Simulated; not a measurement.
# C (Fd-3m): N_i (void), q = 0

One charge state (0) of a interstitial in C (Fd-3m), run in a cell of 128 host atoms with 1 N put in.

Calculated with an electronic-structure code; plane-wave PAW DFT, PBEsol; relaxation and single points of a defect supercell.

## Step 1: Starting point

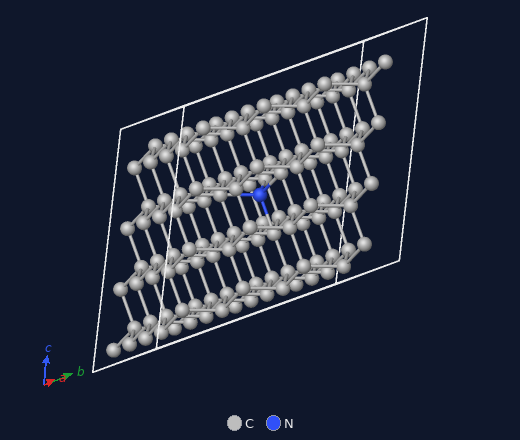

The starting structure, seen slightly off an axis (carbon light grey, nitrogen blue).

The cell holds 129 atoms: 128 C and 1 N. Cell: a = 10.052 Å, b = 10.052 Å, c = 10.052 Å, α = 60.0°, β = 60.0°, γ = 60.0°. It derives from C (space group Fd-3m). Nearest the centre at fractional (0.188, 0.688, 0.688): N129 at 0.00 Å, C61 at 1.54 Å, C55 at 1.54 Å, C31 at 1.54 Å, C63 at 1.54 Å, C54 at 1.78 Å, C56 at 1.78 Å, C62 at 1.78 Å.

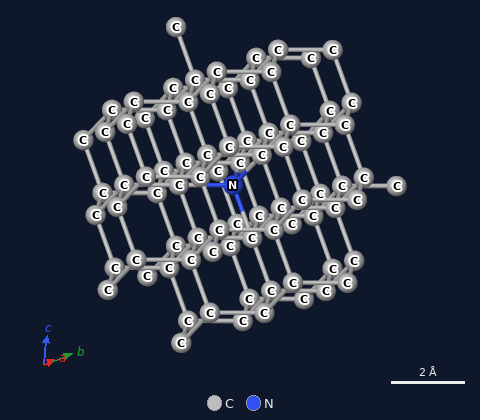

The atoms within 5 Å of the centre.

Screening for the image-charge correction: ε∞ = 5.87, ε0 = 5.87, from a response run on this crystal (DFPT, PBEsol) at that run's own cell.

The cell's shortest repeat is 10.1 Å.

The total moment is held at 1 μB.

## Step 2: Relaxation, PBEsol

Random displacements of about 0.05 Å break the site symmetry at the start, so that the relaxation can reach a distorted minimum if there is one. Forces are taken at one point at (¼, ¼, ¼). The electron count is odd, so at least one spin is unpaired; this run locks the moment at 1 μB.

File q0_M1.relax/input.yaml:

```yaml
crystal:
  lattice:
    - [0.0, 1.77688093, 1.77688093]
    - [1.77688093, 0.0, 1.77688093]
    - [1.77688093, 1.77688093, 0.0]
  atoms:
    - { symbol: C, position: [0.0, 0.0, 0.0] }
    - { symbol: C, position: [0.25, 0.25, 0.25] }
  supercell: [4, 4, 4]
  defects:
    - { interstitial: { symbol: "N", position: [0.1875, 0.6875, 0.6875] } }
basis:
  ecutwfc: 420
  xc_grid: 2
hamiltonian:
  xc: pbesol
  pseudopotentials: { kind: paw, paw: { folder: soft_1 }, xc_functional: pbe }
kpoints:
  mp_grid: { grid: [1, 1, 1], shift: [0.25, 0.25, 0.25] }
magnetization:
  spin_polarized: true
  initial_magnetization: 1
  spin_locking: { lock_magnetization: hard }
scf:
  occupations: { method: fixed }
  max_iter: 100
output:
  forces: true
  charged_corrections: { epsilon: 5.87, static_epsilon: 5.87 }
relax:
  f_tol: 0.02
  max_steps: 80
  random_displacement: { amplitude: 0.05, seed: 8237 }
checkpoint:
  write: "../q0_M1.relax.run"
  compress: false
  write_wavefunctions: true
  write_every: 100000
```

On the command line:

```console
$ dft run input.yaml --threads 4 --pin off --max-ram 7536MiB --backend cpu --events-out ev --progress --plain --runs-dir out
```

Numbers of over 12 decimals in the logs are rounded to 6 here.

The program printed:

```text
[... repeated set-up lines and file paths are left out, and long positions are rounded to six places ...]
Engine: dft, aarch64-unknown-linux-gnu
Pseudopotentials: kind: paw
Pseudopotential: C, paw, valence charge 4, recommended cutoff 420 eV (normal), soft_1/C.paw
Pseudopotential: N, paw, valence charge 5, recommended cutoff 420 eV (normal), soft_1/N.paw
Functional definition: PBEsol
  exchange = pbesol_x
  correlation = pbesol_c
Crystal: 129 atoms, lattice volume = 718.100 Å³
Basis set: ecut = 420 eV, 14163 PW (Γ), exchange–correlation on 144×144×144 points (8 copies of the dense FFT grid, shifted against one another)
Bands: 388, of which v1, the nominal top of the filled ones, is band 259 counted from 1 (258 counted from 0)
Symmetry: 1 space group operations
k-points: 1
Non-local potential: C, projectors of the file, l = 0: 2, l = 1: 2, l = 2: 1
Non-local potential: N, projectors of the file, l = 0: 2, l = 1: 2, l = 2: 1
PAW form: soft (Blöchl's): semilocal exchange-correlation on the pseudo side does not see the compensation charge
PAW frozen core: C, regenerated for the run's functional, and the local potential with it (the file was generated under x = pbe(κ = 0.804, μ = 0.219515), c = pbe(β = 0.066725))
PAW frozen core: N, regenerated for the run's functional, and the local potential with it (the file was generated under x = pbe(κ = 0.804, μ = 0.219515), c = pbe(β = 0.066725))
PAW one-centre angular grid: C, 110 points (default); XC on 64 Gauss nodes
PAW one-centre angular grid: N, 110 points (default); XC on 64 Gauss nodes
Initial density: superposition of atomic densities (chi_scale 0.1, normalization cell, long waves kept (reshape's long-wave potential 0.20 eV rms))
Starting moments: Σ|m| = 1 μB on 129 of 129 sites
Initial wavefunctions: pseudopotential atomic-orbital guess
Functional: x = pbesol(κ = 0.804, μ = 0.123457), c = pbesol(β = 0.046)
SCF iter   1: F=—  HF=-31956.194214 eV  |F-HF|=—  |Δ(HF+E_count)|=         —  Δρ=7.10e-2 (↑7.08e-2 ↓7.10e-2)  dr2=1.03e2  dr2_m=2.14e-1  M=1.000 μB ∫|m|=1.002 μB  β_m=0.30  ethr=3.10e-3  ⟨swp⟩=5.0  Hψ=2632  notcnv=0  defer=242
preconditioner: auto → Resta (q_TF=auto, 2.583 Å⁻¹)  ε∞=4.3  [insulator: Δε(μ)=0.123 eV  Ē_g=17.231 eV  n_scr=180 (ndim 8)  ℏωp=31.5 eV  f_vac=0.000  ε∞_Penn≈4.3]
spin=Collinear: Resta preconditioning applied to the charge; magnetization (m = ρ↑ − ρ↓) channel mixes plain (no charge-response kernel on spin).
SCF iter   2: F=—  HF=-31937.709127 eV  |F-HF|=—  |Δ(HF+E_count)|=    1.85e1  Δρ=5.16e-2 (↑5.16e-2 ↓5.14e-2)  dr2=5.37e1  dr2_m=1.50e-1  M=1.000 μB ∫|m|=1.009 μB  β_m=0.65  ethr=3.10e-3  ⟨swp⟩=3.5  Hψ=1318  notcnv=0  defer=250
SCF iter   3: F=—  HF=-31917.331975 eV  |F-HF|=—  |Δ(HF+E_count)|=    2.04e1  Δρ=1.55e-2 (↑1.55e-2 ↓1.51e-2)  dr2=3.58e0  dr2_m=1.68e-2  M=1.000 μB ∫|m|=1.214 μB  β_m=0.59  ethr=3.10e-3  ⟨swp⟩=3.0  Hψ=1189  notcnv=0  defer=255
SCF iter   4: F=—  HF=-31917.099338 eV  |F-HF|=—  |Δ(HF+E_count)|=   2.33e-1  Δρ=5.47e-3 (↑5.37e-3 ↓5.47e-3)  dr2=4.65e-1  dr2_m=2.17e-3  M=1.000 μB ∫|m|=1.153 μB  β_m=0.55  ethr=6.93e-4  ⟨swp⟩=3.0  Hψ=1057  notcnv=0  defer=255
SCF iter   5: F=—  HF=-31917.091781 eV  |F-HF|=—  |Δ(HF+E_count)|=   7.56e-3  Δρ=4.05e-3 (↑3.41e-3 ↓4.05e-3)  dr2=1.25e-1  dr2_m=2.40e-2  M=1.000 μB ∫|m|=1.329 μB  β_m=0.78  ethr=9.00e-5  ⟨swp⟩=3.0  Hψ=806  notcnv=0  defer=255
SCF iter   6: F=—  HF=-31917.179670 eV  |F-HF|=—  |Δ(HF+E_count)|=   8.79e-2  Δρ=5.49e-3 (↑5.49e-3 ↓4.49e-3)  dr2=9.76e-2  dr2_m=1.13e-1  M=1.000 μB ∫|m|=1.867 μB  β_m=0.89  ethr=2.41e-5  ⟨swp⟩=3.0  Hψ=1054  notcnv=0  defer=255
SCF iter   7: F=—  HF=-31917.247163 eV  |F-HF|=—  |Δ(HF+E_count)|=   6.75e-2  Δρ=3.17e-3 (↑2.39e-3 ↓3.17e-3)  dr2=8.70e-2  dr2_m=1.16e-2  M=1.000 μB ∫|m|=1.978 μB  β_m=0.94  ethr=1.89e-5  ⟨swp⟩=3.5  Hψ=1059  notcnv=0  defer=255
SCF iter   8: F=—  HF=-31917.239998 eV  |F-HF|=—  |Δ(HF+E_count)|=   7.17e-3  Δρ=1.14e-3 (↑7.86e-4 ↓1.14e-3)  dr2=1.23e-2  dr2_m=6.97e-4  M=1.000 μB ∫|m|=1.995 μB  β_m=0.86  ethr=1.68e-5  ⟨swp⟩=3.0  Hψ=1054  notcnv=0  defer=255
SCF iter   9: F=—  HF=-31917.238188 eV  |F-HF|=—  |Δ(HF+E_count)|=   1.81e-3  Δρ=5.26e-4 (↑5.26e-4 ↓4.67e-4)  dr2=2.82e-3  dr2_m=4.54e-4  M=1.000 μB ∫|m|=1.986 μB  β_m=0.93  ethr=2.39e-6  ⟨swp⟩=2.0  Hψ=1048  notcnv=0  defer=255
SCF iter  10: F=—  HF=-31917.237133 eV  |F-HF|=—  |Δ(HF+E_count)|=   1.06e-3  Δρ=3.38e-4 (↑3.38e-4 ↓1.59e-4)  dr2=4.56e-4  dr2_m=2.14e-4  M=1.000 μB ∫|m|=1.982 μB  β_m=0.95  ethr=5.45e-7  ⟨swp⟩=2.5  Hψ=1298  notcnv=0  defer=255
SCF iter  11: F=—  HF=-31917.237213 eV  |F-HF|=—  |Δ(HF+E_count)|=   7.98e-5  Δρ=1.87e-4 (↑1.87e-4 ↓1.23e-4)  dr2=1.96e-4  dr2_m=5.88e-5  M=1.000 μB ∫|m|=1.980 μB  β_m=0.97  ethr=8.81e-8  ⟨swp⟩=2.5  Hψ=1181  notcnv=0  defer=255
SCF iter  12: F=—  HF=-31917.237264 eV  |F-HF|=—  |Δ(HF+E_count)|=   5.12e-5  Δρ=1.19e-4 (↑5.36e-5 ↓1.19e-4)  dr2=5.79e-5  dr2_m=3.24e-5  M=1.000 μB ∫|m|=1.982 μB  β_m=0.99  ethr=3.80e-8  ⟨swp⟩=3.0  Hψ=1054  notcnv=0  defer=255
SCF iter  13: F=—  HF=-31917.237318 eV  |F-HF|=—  |Δ(HF+E_count)|=   5.34e-5  Δρ=9.94e-5 (↑9.94e-5 ↓9.66e-5)  dr2=8.28e-5  dr2_m=3.90e-5  M=1.000 μB ∫|m|=1.982 μB  β_m=0.62  ethr=1.12e-8  ⟨swp⟩=3.0  Hψ=1060  notcnv=0  defer=255
SCF iter  14: F=—  HF=-31917.237392 eV  |F-HF|=—  |Δ(HF+E_count)|=   7.49e-5  Δρ=5.09e-5 (↑5.09e-5 ↓3.76e-5)  dr2=1.41e-5  dr2_m=8.46e-6  M=1.000 μB ∫|m|=1.986 μB  β_m=0.83  ethr=1.12e-8  ⟨swp⟩=3.0  Hψ=1062  notcnv=0  defer=255
SCF iter  15: F=—  HF=-31917.237411 eV  |F-HF|=—  |Δ(HF+E_count)|=   1.88e-5  Δρ=3.80e-5 (↑3.79e-5 ↓3.80e-5)  dr2=2.06e-6  dr2_m=8.71e-6  M=1.000 μB ∫|m|=1.986 μB  β_m=0.92  ethr=1.93e-9  ⟨swp⟩=5.0  Hψ=2180  notcnv=0
SCF iter  16: F=—  HF=-31917.237423 eV  |F-HF|=—  |Δ(HF+E_count)|=   1.21e-5  Δρ=3.59e-5 (↑2.36e-5 ↓3.59e-5)  dr2=3.72e-6  dr2_m=4.70e-6  M=1.000 μB ∫|m|=1.985 μB  β_m=0.96  ethr=3.98e-10  ⟨swp⟩=4.0  Hψ=1832  notcnv=0
SCF iter  17: F=—  HF=-31917.237433 eV  |F-HF|=—  |Δ(HF+E_count)|=   1.01e-5  Δρ=2.07e-5 (↑2.07e-5 ↓1.50e-5)  dr2=1.53e-6  dr2_m=1.78e-6  M=1.000 μB ∫|m|=1.984 μB  β_m=0.98  ethr=3.98e-10  ⟨swp⟩=4.0  Hψ=1832  notcnv=0
SCF iter  18: F=-31917.237438 eV  HF=-31917.237438 eV  |F-HF|=2.66e-7  |Δ(HF+E_count)|=   4.44e-6  Δρ=6.57e-6 (↑5.41e-6 ↓6.57e-6)  dr2=4.39e-7  dr2_m=1.24e-7  M=1.000 μB ∫|m|=1.984 μB  ethr=2.96e-10  ⟨swp⟩=4.0  Hψ=1832  notcnv=0
SCF 1 converged in 18 iterations: F = -31917.237438 eV  dr2 = 4.39e-7
  greatest PAW one-centre occupation: 0.906 electrons in one spin orbital (limit 2), on the N atom at site 128 (counted from 0), in its partial waves of l = 0
[...]
relax step   8: F+E_penalty+E_count = -31933.28182250 eV  Δ(F+E_penalty+E_count) = -2.619e0 eV  max|allowed force component| = 4.645e0 eV/Å  Δτ_max = 0.1951 Å  (7 SCF iters, dr2 threshold 1.00e-4 eV, accepted)
relax step   9: F+E_penalty+E_count = -31935.86317825 eV  Δ(F+E_penalty+E_count) = -2.581e0 eV  max|allowed force component| = 2.441e0 eV/Å  Δτ_max = 0.2000 Å  (7 SCF iters, dr2 threshold 1.00e-4 eV, accepted)
relax step  10: F+E_penalty+E_count = -31936.04008140 eV  Δ(F+E_penalty+E_count) = -1.769e-1 eV  max|allowed force component| = 5.559e0 eV/Å  Δτ_max = 0.1945 Å  (6 SCF iters, dr2 threshold 1.00e-4 eV, accepted)
relax step  11: F+E_penalty+E_count = -31936.74144568 eV  Δ(F+E_penalty+E_count) = -7.014e-1 eV  max|allowed force component| = 1.493e0 eV/Å  Δτ_max = 0.2000 Å  (7 SCF iters, dr2 threshold 1.00e-4 eV, accepted)
relax step  12: F+E_penalty+E_count = -31936.79263307 eV  Δ(F+E_penalty+E_count) = -5.119e-2 eV  max|allowed force component| = 1.047e0 eV/Å  Δτ_max = 0.2000 Å  (7 SCF iters, dr2 threshold 1.00e-4 eV, accepted)
relax step  13: F+E_penalty+E_count = -31936.84389280 eV  Δ(F+E_penalty+E_count) = -5.126e-2 eV  max|allowed force component| = 1.341e0 eV/Å  Δτ_max = 0.2000 Å  (6 SCF iters, dr2 threshold 7.91e-5 eV, accepted)
relax step  14: F+E_penalty+E_count = -31936.91802882 eV  Δ(F+E_penalty+E_count) = -7.414e-2 eV  max|allowed force component| = 3.936e-1 eV/Å  Δτ_max = 0.1321 Å  (6 SCF iters, dr2 threshold 1.00e-4 eV, accepted)
relax step  15: F+E_penalty+E_count = -31936.93221753 eV  Δ(F+E_penalty+E_count) = -1.419e-2 eV  max|allowed force component| = 2.227e-1 eV/Å  Δτ_max = 0.0671 Å  (6 SCF iters, dr2 threshold 1.33e-5 eV, accepted)
relax step  16: F+E_penalty+E_count = -31936.93361558 eV  Δ(F+E_penalty+E_count) = -1.398e-3 eV  max|allowed force component| = 1.619e-1 eV/Å  Δτ_max = 0.0225 Å  (6 SCF iters, dr2 threshold 4.27e-6 eV, accepted)
relax step  17: F+E_penalty+E_count = -31936.93441102 eV  Δ(F+E_penalty+E_count) = -7.954e-4 eV  max|allowed force component| = 7.067e-2 eV/Å  Δτ_max = 0.0123 Å  (5 SCF iters, dr2 threshold 8.39e-6 eV, accepted)
relax step  18: F+E_penalty+E_count = -31936.93467907 eV  Δ(F+E_penalty+E_count) = -2.680e-4 eV  max|allowed force component| = 6.948e-2 eV/Å  Δτ_max = 0.0029 Å  (5 SCF iters, dr2 threshold 9.51e-7 eV, accepted)
relax step  19: F+E_penalty+E_count = -31936.93438160 eV  Δ(F+E_penalty+E_count) = +2.975e-4 eV  max|allowed force component| = 1.746e-1 eV/Å  Δτ_max = 0.0032 Å  (5 SCF iters, dr2 threshold 9.20e-7 eV, rejected (line search))
SCF iter   1: F=—  HF=-31936.935449 eV  |F-HF|=—  |Δ(HF+E_count)|=         —  Δρ=1.06e-4 (↑1.06e-4 ↓9.67e-5)  dr2=1.07e-4  dr2_m=1.87e-5  M=1.000 μB ∫|m|=1.109 μB  β_m=0.30  ethr=3.12e-7  ⟨swp⟩=5.0  Hψ=1467  notcnv=0  defer=245
SCF iter   2: F=—  HF=-31936.935442 eV  |F-HF|=—  |Δ(HF+E_count)|=   7.27e-6  Δρ=7.38e-5 (↑7.38e-5 ↓6.74e-5)  dr2=4.70e-5  dr2_m=9.78e-6  M=1.000 μB ∫|m|=1.109 μB  β_m=0.61  ethr=2.06e-8  ⟨swp⟩=2.0  Hψ=887  notcnv=0  defer=243
SCF iter   3: F=—  HF=-31936.934720 eV  |F-HF|=—  |Δ(HF+E_count)|=   7.22e-4  Δρ=8.03e-6 (↑6.35e-6 ↓8.03e-6)  dr2=4.03e-7  dr2_m=1.56e-7  M=1.000 μB ∫|m|=1.109 μB  β_m=0.65  ethr=9.09e-9  ⟨swp⟩=3.0  Hψ=1052  notcnv=0  defer=243
iter 4 did not close the SCF: its close was put off for a magnetic moment that had not settled (scf_convergence_deferred on its scf_iter line)
SCF iter   4: F=-31936.934720 eV  HF=-31936.934720 eV  |F-HF|=3.48e-9  |Δ(HF+E_count)|=   3.39e-8  Δρ=2.32e-6 (↑1.61e-6 ↓2.32e-6)  dr2=3.70e-8  dr2_m=1.12e-8  M=1.000 μB ∫|m|=1.109 μB  β_m=0.79  ethr=1.93e-11  ⟨swp⟩=4.5  Hψ=2008  notcnv=0
SCF iter   5: F=-31936.934720 eV  HF=-31936.934720 eV  |F-HF|=9.02e-10  |Δ(HF+E_count)|=   6.29e-9  Δρ=3.65e-7 (↑3.65e-7 ↓3.47e-7)  dr2=2.13e-9  dr2_m=2.55e-10  M=1.000 μB ∫|m|=1.109 μB  ethr=7.15e-12  ⟨swp⟩=1.5  Hψ=1838  notcnv=0
SCF 20 converged in 5 iterations: F = -31936.934720 eV  dr2 = 2.13e-9
relax step  20: F+E_penalty+E_count = -31936.93472029 eV  Δ(F+E_penalty+E_count) = -4.122e-5 eV  max|allowed force component| = 1.314e-2 eV/Å  Δτ_max = 0.0016 Å  (5 SCF iters, accepted)
NSCF: frozen V_eff on 1 k-points
the band table was solved once a step of the walk had ended and its energy, with any forces and stress, was formed, with the checks that follow a solve (3471 applications of the Hamiltonian). They found nothing against the state; [...]
SCF converged after 5 iterations
Magnetization: 1.0000 μB (259.0000 up, 258.0000 down)
Absolute magnetization: 1.1112 μB (∫|ρ↑−ρ↓|, with the PAW one-centre terms)
Spin contamination: 0.0022 ħ² per cell (⟨S²⟩ above its minimum at these occupations)
Per-site moments (μB) at R_I (Å): [(1.8021078662468438e-5, 0.633250), (3.1500930375979274e-5, 0.632453), (-3.684127182503773e-5, 0.632453), [... 126 left out ...]
Free energy (F): -31936.934720 eV
Harris-Foulkes:  -31936.934720 eV  (|F-HF|=9.02e-10)
Internal energy: -31936.934720 eV  (E = F + TS)
E sigma→0 (E₀):  -31936.934720 eV
Fermi energy:    14.045281 (↑ 14.045281, ↓ 13.990832) eV
--- Per-component energies (eV) ---
  E_band       = 2352.823989
  E_kinetic    = 11710.206267
  E_local      = -7181.560203  (includes V_loc(G=0)·N_el)
  E_nonlocal   = 2983.332556
  E_hartree    = 1741.824918
  E_xc         = -6144.359950
  E_vxc        = -7614.980514  (∫ρ·V_xc dr)
  E_paw        = -12427.828731  (= ΣΔE_a)
  E_vpaw       = -1027.827177  (= ΣTr[D̂ρ^β])
  E_aug_tail   = 0.003560  (compensation charges beyond the density's cutoff)
  E_ewald      = -22621.282099
  E_core_change = 2.728961  (= ΣΔE_core)
  E_smearing   = -0.000000  (= −TS)
  E_closure    = -0.000000  (closes the sum)
  Σ components = -31936.934720   (vs F -31936.934720, Δ=0.00e0)
--- Forces (eV/Å), atoms counted from 1 ---
  atom   1  C      0.00096049     0.00019483    -0.00044354
  atom   2  C      0.00048216    -0.00028615     0.00021222
  [... 27 atoms left out ...]
  atom  30  C     -0.00253449     0.00151214    -0.00484487
  atom  31  C     -0.00505469     0.00059081     0.00497680
  atom  32  C      0.00148883     0.00347230    -0.00404791
  [... 21 atoms left out ...]
  atom  54  C     -0.00194543     0.00078890    -0.00659433
  atom  55  C     -0.00047099    -0.00461587     0.00854855
  atom  56  C      0.00286918     0.00098649    -0.00554438
  [... 4 atoms left out ...]
  atom  61  C      0.00720552     0.00189535    -0.00017357
  atom  62  C     -0.00167043     0.00475065     0.01247497
  atom  63  C      0.00890788     0.00539068     0.00627848
  [... 65 atoms left out ...]
  atom 129  N     -0.00496752    -0.01074295    -0.01012400
  max |Σ_I F_I| component: 1.37e-5 eV/Å
--- Band table (eV) ---
  k-point 0 ↑: bands = ["-8.6473", "-7.7470", "-7.0460", "-6.5513", [... 380 left out ...] "24.5659", "24.5881", "24.6116", "24.6132"]
  k-point 0 ↓: bands = ["-8.3876", "-7.6494", "-7.0230", "-6.5433", [... 380 left out ...] "24.5723", "24.5928", "24.6200", "24.6224"]
--- Relaxed structure (20 steps of the walk, 19 accepted, 0 SCFs on fresh bases) ---
  F+E_penalty+E_count = -31936.93472029 eV   max|allowed force component| = 1.314e-2 eV/Å
  atoms:
    - { symbol: C, position: [-0.000444, -0.000571, 0.000987] }
    - { symbol: C, position: [0.062084, 0.062172, 0.063171] }
    [... 27 atoms left out ...]
    - { symbol: C, position: [0.049995, 0.809996, 0.556952] }
    - { symbol: C, position: [0.001666, 0.749034, 0.747725] }
    - { symbol: C, position: [0.064657, 0.813221, 0.814248] }
    [... 21 atoms left out ...]
    - { symbol: C, position: [0.310401, 0.549557, 0.556949] }
    - { symbol: C, position: [0.249448, 0.501217, 0.747741] }
    - { symbol: C, position: [0.313640, 0.564228, 0.814260] }
    [... 4 atoms left out ...]
    - { symbol: C, position: [0.235452, 0.735014, 0.478930] }
    - { symbol: C, position: [0.327564, 0.827188, 0.579975] }
    - { symbol: C, position: [0.255122, 0.754703, 0.766081] }
    [... 65 atoms left out ...]
    - { symbol: N, position: [0.252168, 0.751564, 0.586214] }
```

The job ended after 13 min (4 threads of Arm Neoverse V1, shared host; peak memory 3.3 GiB; 49 min of CPU time).

Step by step:

```tsv
step	energy less that of the first step (eV)	largest force component (eV/Å)
1	0.0000	7.4508
2	-7.9334	4.3282
3	-9.9905	1.3039
4	-10.1071	1.7989
5	-10.3490	3.5318
6	-11.2032	6.8688
7	-13.4251	7.2436
8	-16.0444	4.6445
9	-18.6257	2.4410
10	-18.8026	5.5587
11	-19.5040	1.4931
12	-19.5552	1.0470
13	-19.6065	1.3410
14	-19.6806	0.3936
15	-19.6948	0.2227
16	-19.6962	0.1619
17	-19.6970	0.0707
18	-19.6972	0.0695
19	-19.6969	0.1746
20	-19.6973	0.0131
```

Relaxation step 19 was tried and not accepted.

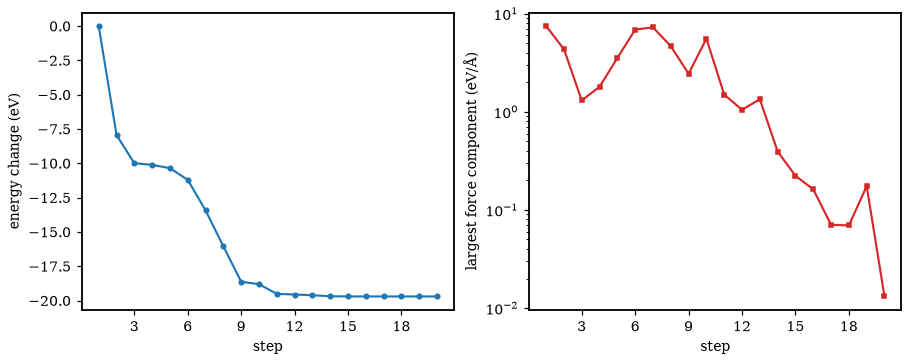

Energy and largest force along the relaxation.

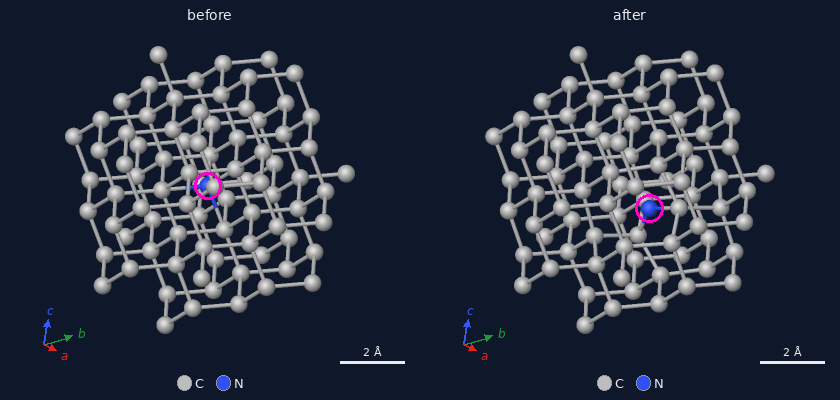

Before and after: the atoms that start within 5 Å of the centre. N129, which moves most, is ringed if it is among them.

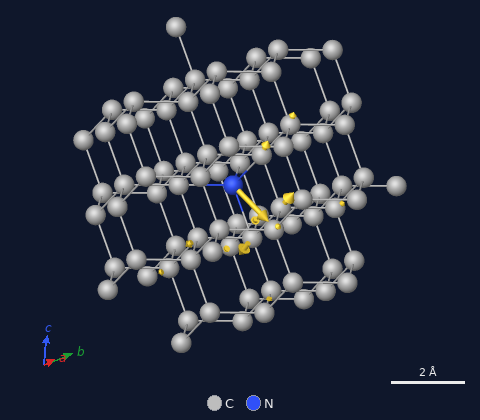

Displacements in the relaxation from the typed sites near the centre, exaggerated, the mean shift taken out; the longest in the cell stands for 0.99 Å.

The atoms that moved most (Å, from the sites as typed, ahead of the random displacement, the mean shift of all atoms taken out):

```tsv
atom	dx	dy	dz	length
N129	-0.262	-0.261	0.916	0.987
C61	-0.254	-0.254	-0.209	0.415
C62	0.231	0.231	0.212	0.390
C63	0.150	0.150	0.071	0.224
C54	-0.129	-0.055	-0.106	0.176
C30	-0.055	-0.129	-0.106	0.175
C64	0.098	0.098	0.024	0.141
C53	-0.073	-0.025	-0.076	0.109
```

The largest force component ends at 0.0131 eV/Å, within the tolerance of 0.02 eV/Å. The energy fell by 19.70 eV, counted from the randomly displaced start.

Neighbours of N129 at the end:

```tsv
atom	distance (Å)
C61	1.268
C62	1.279
C63	1.839
C54	1.946
C30	1.947
C55	2.215
C31	2.216
C93	2.260
C37	2.261
C56	2.262
C32	2.263
```

Among the bonds that opened: C62–C61 1.54 to 2.34 Å.

Among the atoms that came to bonding distance: C62–N129 1.28 Å (from 1.78).

[end of part 1 of 2]

[Logs are printed without paths, hosts, clocks, repeated set-up lines and the standing remarks that a program may print on its own settings, such as how far it seeks lower states.]

[Hosts, paths, dates, database ids (printed as entryN), source tags and the programs' standing remarks are cut or masked in the printed files.]

[A defect's name tells the site on which it was built; relaxed atoms can leave that site.]

[For some hosts the program warned that the k-mesh of the response run may be too coarse for force constants and the static dielectric constant; such warnings are not shown here.]
